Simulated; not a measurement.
The calculation's input:

```
crystal:
  lattice:
    - [2.0259992661, 1.1697112216, 7.9293559275]
    - [-2.0259992661, 1.1697112216, 7.9293559275]
    - [0.0, -2.3394224433, 7.9293559275]
  atoms:
    - { symbol: Ba, position: [0.2265761601, 0.2265761601, 0.2265761601] }
    - { symbol: Ba, position: [0.7734238399, 0.7734238399, 0.7734238399] }
    - { symbol: "N", position: [0.5, 0.5, 0.5] }
    - { symbol: Cl, position: [0.0, 0.0, 0.0] }
basis:
  ecutwfc: 520.0
kpoints:
  mp_grid: { grid: [9, 9, 9] }
hamiltonian:
  xc: pbe
scf:
  occupations: { method: gaussian, width: 0.05 }
output:
  forces: true
  stress: true
  eigenvalues: true
  write_density: true
  write_potential: true
  elf: true
  volumetric_format: npy
```

Command:

```sh
dft run input.yaml --threads 1 --pin off --max-ram 2048MiB --backend cpu --events-out ev --progress --plain --runs-dir out
```

Below, planes, directions and counts refer to the conventional cell (a = 4.05 Å, b = 4.05 Å, c = 23.79 Å, α = 90.00°, β = 90.00°, γ = 120.00°).

Space group R-3m; a structure from a database of computed crystals, not necessarily the ambient phase; changed on purpose from its base cell (shift of Ba1 along [0 0 1], its symmetry partners moved alike: -0.100 A in the relaxed cell; c/a of the conventional cell at fixed volume 5.8707); not relaxed (largest force 0.9 eV/Å).

Method: DFT PBE, scalar-relativistic, plane waves, PAW.

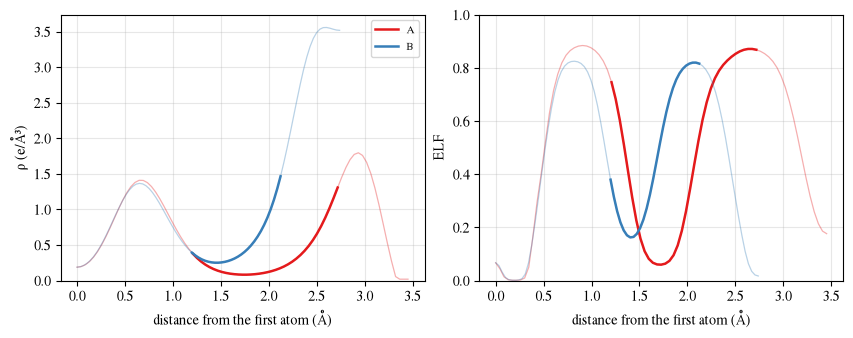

Ba2NCl. Valence electron density and ELF along straight lines between neighbouring atoms. Thin, pale parts lie inside the atomic spheres.

The density is the valence pseudo-density of a PAW calculation; it isn't the true density close to the nuclei.

Q: Which curve belongs to which contact (Ba–Cl and Ba–N)? The first atom named is at distance zero.

A: Curve A: Ba–Cl (3.45 Å): ρ at the midpoint is about 0.08 e/Å³; the ELF is about 0.05 at the midpoint; a closed-shell, largely ionic contact. Curve B: Ba–N (2.74 Å): ρ at the midpoint is about 0.27 e/Å³; the ELF is about 0.15 at the midpoint; a largely ionic contact.

Timing: the PBE single point behind this (4 atoms in its input) took 17 s on one thread of Arm Neoverse V2, with a peak memory of 0.51 GiB. The host was shared, so the time is rough. The program was a development build.
